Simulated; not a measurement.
# Phonons of LuAs

LuAs in the cubic space group Fm3̄m; a = 5.677 Å. The plot shows phonons computed with r²SCAN by density-functional perturbation theory on 4 × 4 × 4 wavevectors (a plane-wave cutoff of 500 eV and 12 × 12 × 12 k-points), at the computed lattice constants. Acoustic and optical branches have colours of their own.

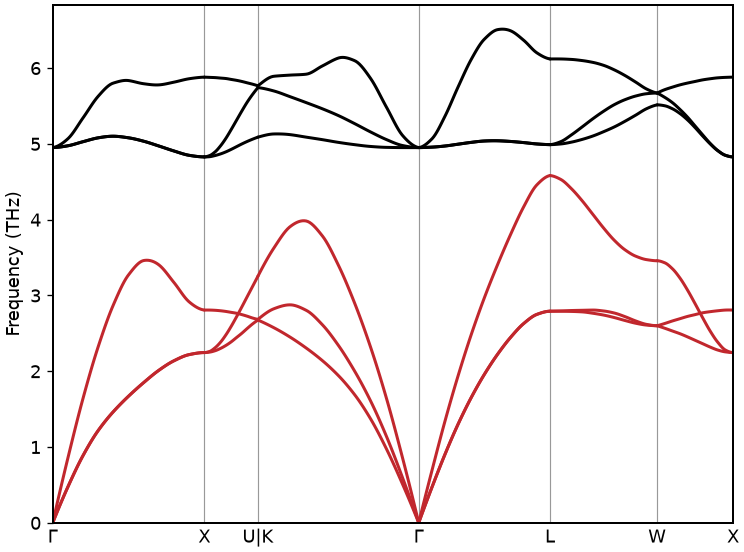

**How many atoms does the primitive cell hold, judging by the number of branches?** Two: there are 6 branches, three for each atom.

**What do the slopes of the acoustic branches at Γ tell?** The slopes of the acoustic branches next to Γ give speeds of sound towards X of 2.7 km/s for the two transverse waves and 4.8 km/s for the longitudinal one.

**What is the highest frequency on the path, in THz and in cm⁻¹?** 6.51 THz, which is 217 cm⁻¹.

**Which of the acoustic branches coincide along a line from Γ?** Along Γ–X, for example, the two lowest branches coincide: they are the transverse acoustic pair, which reaches 2.25 THz at X.

The run (DFPT phonons, r2SCAN, LuAs, 2 atoms, k-mesh 12×12×12, cutoff 500 eV, q-mesh 4×4×4) took 41 min on 4 threads of Arm Neoverse V2, shared host.
